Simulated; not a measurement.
# The substitutional impurity Nb_Al in AlN (P6_3mc) at charge +1, part 2 of 2

Wanted: the geometry of Nb_Al at charge +1 in AlN (P6_3mc), and the states that it brings. We take a cell of 72 host atoms with 1 Al taken out and 1 Nb put in.

Plane-wave PAW DFT, r2SCAN; relaxation and single points of a defect supercell at fixed charge in a uniform background.

So far: Starting point; Geometry, r2SCAN.

### 3. Single point on the relaxed structure

Level of this step: plane-wave PAW DFT, r2SCAN; single point of a charged defect supercell on the structure relaxed with r2SCAN; PAW set soft_1.

Defect states can disperse in a cell of this size, so the energy is taken again at a 2×2×2 shifted mesh, on the relaxed structure. This run also reports how far each state near the gap is spread, and the spin density at the nuclei.

The sampling is now a 2×2×2 shifted mesh.

Contents of qp1_M1.point/input.yaml:

```yaml
crystal:
  checkpoint: "../qp1_M1.relax.run"
  host: checkpoint
total_charge: 1
basis:
  ecutwfc: 500
  xc_grid: 2
hamiltonian:
  xc: r2scan
  pseudopotentials: { kind: paw, paw: { folder: soft_1 } }
kpoints:
  mp_grid: { grid: [2, 2, 2], shift: [0.5, 0.5, 0.5] }
magnetization:
  spin_polarized: true
  initial_magnetization: 1
  spin_locking: { lock_magnetization: hard }
scf:
  occupations: { method: fermi_dirac, width: 0.01 }
  max_iter: 60
output:
  forces: true
  eigenvalues: true
  charged_corrections:
    epsilon: [4.49, 4.49, 4.72]
    static_epsilon: [8.15, 8.15, 9.65]
    defect_position: [0.444444, 0.555556, 0.499602]
  eigenstates: { localisation: true }
  populations: true
  efg: {}
  band_densities: [{ bands: [v1, v1] }, { bands: [c1, c1] }]
  write_density: true
  write_potential: true
  volumetric_format: npy
  elf: true
checkpoint:
  read: "../qp1_M1.relax.run"
  write: "../qp1_M1.point.run"
  compress: false
  write_wavefunctions: false
  write_every: 100000
```

Launch:

```sh
> dft run input.yaml --threads 4 --pin off --max-ram 15073MiB --backend cpu --events-out ev --progress --plain --runs-dir out
```

Numbers of over 12 decimals in the logs are rounded to 6 here.

The log of the run:

```text
[...]
crystal.checkpoint: the structure is that of <dir>, a `relax` run, at its step 11: its result, under r2scan at a charge of 1 e; 72 atoms read, 1 with a starting moment; crystal.structure_sha256 for this input is
Nb: output.efg is read without spin–orbit coupling, which moves field gradients at and beside such atoms by some per cent and up to a factor of two; PAW files take it under magnetization.noncollinear and magnetization.spin_orbit
[...]
Crystal: 72 atoms, lattice volume = 748.907 Å³
Basis set: ecut = 500 eV, 18913 PW (Γ), exchange–correlation on 144×144×150 points (8 copies of the dense FFT grid, shifted against one another)
Bands: 221, of which v1, the nominal top of the filled ones, is band 149 counted from 1 (148 counted from 0)
Symmetry: 1 space group operations
[...]
k-points: 4 of 8 (time reversal used)
[...]
Stability of the state it starts from, as read at its close in the collinear treatment: not read, because the mixer in use, unlike msr1, does not test its closes by its own steps (another_mixer); its run was given moments
Starting moments: Σ|m| = 1 μB on 1 of 72 sites; this step starts from the density that it was given
[...]
SCF iter  12: F=-37455.083017 eV  HF=-37455.083017 eV  |F-HF|=4.95e-10  |Δ(HF+E_count)|=   2.23e-9  Δρ=3.29e-7 (↑3.12e-7 ↓3.29e-7)  dr2=2.00e-9  dr2_τ=1.88e-11  dr2_m=5.08e-11  M=1.000 μB ∫|m|=1.123 μB  ethr=3.30e-12  ⟨swp⟩=6.2  Hψ=7578  notcnv=0
SCF 1 converged in 12 iterations: F = -37455.083017 eV  dr2 = 2.00e-9
[...]
this state was not tested for a lower state beside it, because the mixer in use, unlike msr1, does not test its closes by its own steps (another_mixer; see scf.mixing.algorithm and scf.lower_state_search)
SCF converged after 12 iterations
Magnetization: 1.0000 μB (149.0000 up, 148.0000 down)
Absolute magnetization: 1.1273 μB (∫|ρ↑−ρ↓|, with the PAW one-centre terms)
[...]
Per-site moments (μB) at R_I (Å): [(5.084758675394351e-5, 0.776140), (0.000208908, 0.768248), (0.000135896, 0.776596), [... 69 left out ...]
Free energy (F): -37455.083017 eV
[...]
Internal energy: -37455.083017 eV  (E = F + TS)
E sigma→0 (E₀):  -37455.083017 eV
Fermi energy:    10.385706 (↑ 10.385706, ↓ 9.049753) eV
[...]
--- Forces (eV/Å), atoms counted from 1 ---
  atom   1  Al     0.02460374    -0.01332523    -0.02064988
  atom   2  Al     0.01468831     0.02235238    -0.00370495
  [... 8 atoms left out ...]
  atom  11  N      0.06468197    -0.07998553     0.05566225
  [... 1 atom left out ...]
  atom  13  Al     0.02498993    -0.01883879    -0.01534937
  [... 20 atoms left out ...]
  atom  34  Nb    -0.13566907     0.07838928    -0.04783984
  atom  35  N      0.07439576    -0.04062244     0.03437044
  atom  36  N     -0.04676304     0.02685395     0.03199568
  atom  37  Al     0.03079434    -0.01817075    -0.02212107
  [... 2 atoms left out ...]
  atom  40  N     -0.03213697     0.01516133     0.00442225
  [... 2 atoms left out ...]
  atom  43  N      0.10072461    -0.01425751     0.04962375
  [... 1 atom left out ...]
  atom  45  Al     0.02930463    -0.00805160    -0.01699551
  [... 20 atoms left out ...]
  atom  66  Al    -0.01273657    -0.02595562    -0.00726187
  [... 6 atoms left out ...]
  max |Σ_I F_I| component: 1.64e-2 eV/Å
--- PAW observables at the nuclei: V_zz in 10²¹ V/m², potentials from the cell's mean, atoms counted from 1 ---
  [... 20 lines on atoms farther from the defect left out ...]
  atom  11  N  V_zz =    +1.110312   η = 0.0848   by run symmetry: allowed
            electrostatic potential = -516.591844 V   contact ρ = 1411.812480 e/Å³   contact ρ_s (e/Å³): all electrons +0.009658, valence +0.036319
  [... 2 lines on atoms farther from the defect left out ...]
  atom  13  Al V_zz =    +0.651580   η = 0.4384   by run symmetry: allowed
[...]
atom  34  Nb V_zz =    +9.786484   η = 0.3946   by run symmetry: allowed
[...]
atom  35  N  V_zz =    -1.495633   η = 0.7762   by run symmetry: allowed
[...]
atom  36  N  V_zz =    +1.293198   η = 0.1068   by run symmetry: allowed
[...]
atom  37  Al V_zz =    +0.650285   η = 0.3373   by run symmetry: allowed
[...]
atom  40  N  V_zz =    -0.907739   η = 0.7977   by run symmetry: allowed
[...]
atom  43  N  V_zz =    +1.116006   η = 0.0737   by run symmetry: allowed
[...]
atom  45  Al V_zz =    +0.646344   η = 0.4389   by run symmetry: allowed
[...]
atom  66  Al V_zz =    +1.059558   η = 0.9798   by run symmetry: allowed
[...]
F Makov-Payne    = n/a  (the rows are of the electrons' constant alone; dft place-levels tells what screens the charge)
[...]
--- Band table (eV; the first three rows and the last of 8) ---
[...]
[... further k-points left out ...]
--- Löwdin populations: 72 sites ---
  site symbol       q [e]    m [muB]
     0     Al      1.8527     0.0003
     1     Al      1.8659     0.0037
  [... 8 atoms left out ...]
    10      N      5.9192     0.0205
  [... 1 atom left out ...]
    12     Al      1.8701     0.0072
  [... 20 atoms left out ...]
    33     Nb     11.8362     0.8548
    34      N      5.8879    -0.0111
    35      N      6.0428    -0.0007
    36     Al      1.8706     0.0035
  [... 2 atoms left out ...]
    39      N      5.9368     0.0200
  [... 2 atoms left out ...]
    42      N      5.9185     0.0199
  [... 1 atom left out ...]
    44     Al      1.8701     0.0072
  [... 20 atoms left out ...]
    65     Al      1.8658     0.0036
  [... 6 atoms left out ...]
  spilling = 0.008076 (of n_electrons = 297.000000)
--- Band densities, each state counted as filled ---
  window                                       electrons  max residual (eV)  cut levels
  bands: [v1, v1]                    1.000000 + 1.000000             3.4e-4           0
  bands: [c1, c1]                    1.000000 + 1.000000             4.5e-4           0
```

Wall time 1.8 min (4 threads of Intel Xeon 6975P-C (Granite Rapids), shared host); peak memory 4.7 GiB; 6.6 min of CPU time.

Under r2SCAN at a 2×2×2 shifted mesh the largest force component on this structure is 0.14 eV/Å, so it isn't at rest in these settings.

States next to the filling edge at the first k-point, on the run's own zero (eigenstates.tsv). The participation number counts the atoms that a state is spread over, of 72; bands count from 0.

```
spin  band  energy (eV)  occupation  participation  largest share on  share
down   142        6.613        1.00           37.7               N39   0.05
down   143        6.636        1.00           43.0               N51   0.04
down   144        6.785        1.00           41.0               N36   0.05
down   145        6.802        1.00           38.2               N23   0.05
down   146        6.870        1.00           37.8               N56   0.05
down   147        6.964        1.00           41.3               N24   0.04
down   148       11.181        0.00            2.8              Nb34   0.59
down   149       11.676        0.00            3.7              Nb34   0.51
down   150       11.929        0.00            5.2              Nb34   0.41
down   151       12.105        0.00            4.6              Nb34   0.44
down   152       12.567        0.00            7.2              Nb34   0.35
  up   143        6.632        1.00           42.8               N31   0.04
  up   144        6.774        1.00           41.3               N36   0.05
  up   145        6.801        1.00           38.3               N23   0.05
  up   146        6.866        1.00           37.8               N56   0.05
  up   147        6.959        1.00           41.1               N24   0.04
  up   148       10.059        1.00            2.7              Nb34   0.60
  up   149       10.771        0.00            2.7              Nb34   0.60
  up   150       11.667        0.00            5.5              Nb34   0.39
  up   151       11.854        0.00            5.0              Nb34   0.42
  up   152       12.419        0.00            6.3              Nb34   0.37
  up   153       13.208        0.00           62.9              Al10   0.03
```

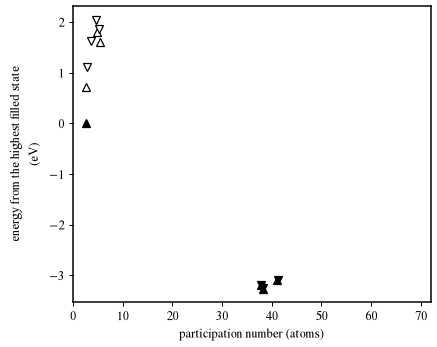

States next to the filling edge at the first k-point: energy against spread. Filled marks are occupied, open marks empty; triangles up and down are the spins.

Under r2SCAN at the first k-point of a 2×2×2 shifted mesh, the highest filled state is spin up, spread over 3 of 72 atoms, and the lowest empty one, 0.71 eV above it, is spin up, spread over 3 of 72 atoms.

Valence electrons by atom (Löwdin), nearest atoms first, with the excess over far atoms of the same element, which can also hold differences between inequivalent host sites (the log counts sites from 0):

```
atom  distance from the centre (Å)  electrons  excess
Nb34                          0.15     11.836       -
 N40                          1.93      5.937  -0.128
 N43                          2.02      5.919  -0.146
 N11                          2.03      5.919  -0.146
 N35                          2.03      5.888  -0.177
 N36                          3.00      6.043  -0.022
Al45                          3.09      1.870   0.016
Al13                          3.10      1.870   0.016
```

The largest moments in the atoms' spheres: Nb34 0.39, N40 0.02, N11 0.02, N43 0.02, N35 -0.01, Al13 0.00 μB.

Contact couplings A = (2/3) μ0 ge μB gN μN ρs / (2S h), for each element's most abundant magnetic isotope:

```
atom  isotope  distance from the centre (Å)  contact spin density (e/Å³)  A (MHz)
Nb34     93Nb                          0.15                        -1.90   -309.4
 Al9     27Al                          3.14                        0.154     26.6
Al41     27Al                          3.14                        0.151     26.0
Al42     27Al                          3.16                        0.122     21.2
Al10     27Al                          3.16                        0.121     20.8
Al13     27Al                          3.10                        0.102     17.7
Al45     27Al                          3.09                        0.100     17.3
Al26     27Al                          3.17                       0.0953     16.5
Al58     27Al                          3.17                       0.0928     16.0
 N35      14N                          2.03                      -0.0333     -1.6
```

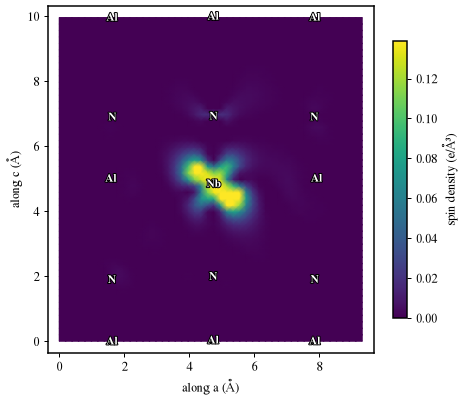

Spin density in the ac plane at fractional y = 0.556, through the centre, with atoms of Al and N and Nb within 0.45 Å of it.

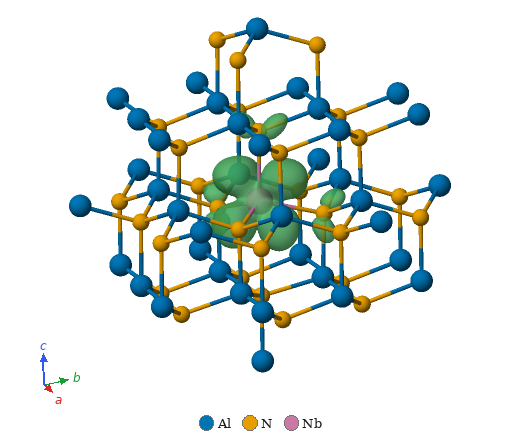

Surface of spin density = 0.022 e/Å³, which holds about 70 % of the integral of its size. Atoms within 5.5 Å of the centre are drawn.

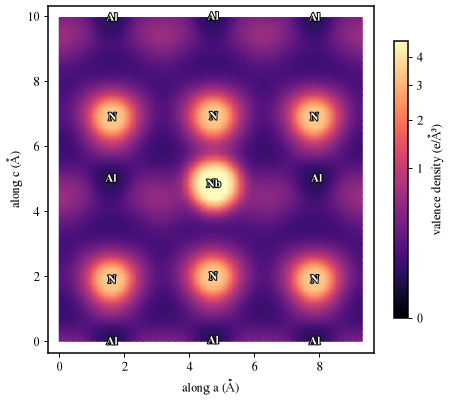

Valence density in the ac plane at fractional y = 0.556, through the centre, with atoms of Al and N and Nb within 0.45 Å of it. It is the smooth field of the valence electrons, not physical close to the nuclei. The colour scale is stretched toward low values.

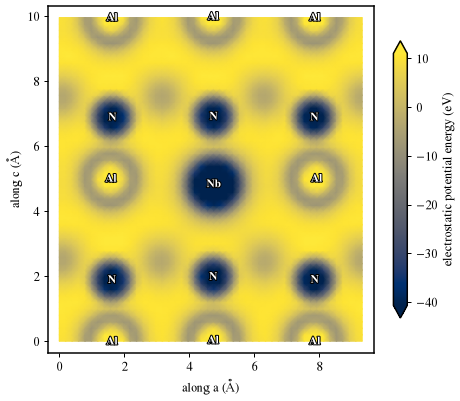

Electrostatic potential energy in the ac plane at fractional y = 0.556, through the centre, with atoms of Al and N and Nb within 0.45 Å of it. With pseudopotentials it is smooth inside the atoms' cores, unlike the true potential.

From the caveats of place-levels on the r2SCAN run of this state at a 2×2×2 shifted mesh, each cut to its opening words:

- charge +1 (1 μB): its displacements don't fall off away from the defect: farther atoms stand 0.011 Å off the host's places
- charge +1 (1 μB): flagged: stability check not made

### 4. Outcome

```yaml
charge: +1
total_moment: 1.00 μB, locked in the input
energy_gained_in_the_first_finished_relaxation_of_this_state_as_set_up: 3.34 eV, from the randomly displaced start
largest_displacement_from_the_ideal_sites: 0.15 Å
neighbours_of_nb34: N 1.95, N 2.01, N 2.01, N 2.08, N 2.85, Al 3.00, Al 3.04, Al 3.04 Å
correction_by_place_levels_image_charge_and_alignment_r2scan: 0.55 eV
move_of_nb34_off_its_site: 0.15 Å
highest_filled_state_at_the_first_k_point: spin up, spread over 3 of 72 atoms
lowest_empty_state_at_the_first_k_point: 0.71 eV above it, spin up, spread over 3 of 72 atoms
largest_contact_hyperfine_coupling: -309 MHz (93Nb, Nb34)
```

At charge +1 the cell relaxes by 3.34 eV from its start (a figure that depends in part on that start) in its first finished relaxation; after the last one (r2SCAN) atoms stand up to 0.15 Å from the ideal sites; at the first k-point the highest filled state is spread over 3 of 72 atoms and the lowest empty one lies 0.71 eV above it. place-levels (r2SCAN) holds charge +1 at 1 μB, and puts (+2/+1) at 2.29 eV and (+1/0) at 3.06 eV above the valence top, with a gap of 4.88 eV. The energy fell by 3.337 eV from the randomly displaced start; against the sites as typed, Nb34 ends farthest off, by 0.15 Å, once the mean shift is taken out. Against a neutral run at the same places, place-levels reads the difference in charge as narrow (1.07 Å where it is widest against the cell, wide from 1.40 Å); the carrier so read can be that of either run. Keep in mind: r2SCAN makes the gap too small and tends to spread out bound carriers; force components of up to 0.14 eV/Å remain in a run at the final settings.

[Logs are printed without paths, hosts, clocks, repeated set-up lines and the standing remarks that a program may print on its own settings, such as how far it seeks lower states.]

[Hosts, paths, dates, database ids (printed as entryN), source tags and the programs' standing remarks are cut or masked in the printed files.]

[A defect's name tells the site on which it was built; relaxed atoms can leave that site.]

[For some hosts the program warned that the k-mesh of the response run may be too coarse for force constants and the static dielectric constant; such warnings are not shown here.]
